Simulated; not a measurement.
# Electron bands of SnO₂

A slab with the composition SnO₂, 12.9 Å thick, with a = 3.187 Å and b = 6.701 Å in the plane. These bands were computed with PBE (a plane-wave cutoff of 300 eV and 10 × 4 × 1 k-points). Dots are the computed points. Zero is the top of the valence band.

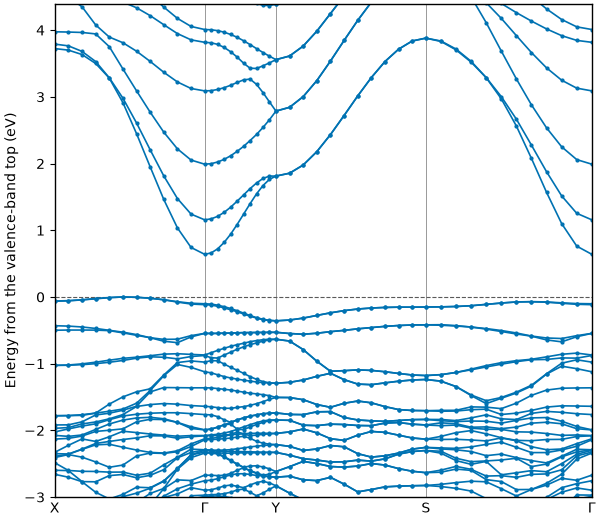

On the lines shown, the highest filled state is between X and Γ (about 45 % of the way from X), the lowest empty one at Γ. That makes an indirect gap of 0.64 eV. Vertical transitions start at 0.74 eV, at Γ. Spin–orbit coupling is left out.

Measured cost: 71 s on 4 threads of Arm Neoverse V1, shared host (SCF and bands, PBE, SnO2, 24 atoms, k-mesh 10×4×1, cutoff 300 eV).
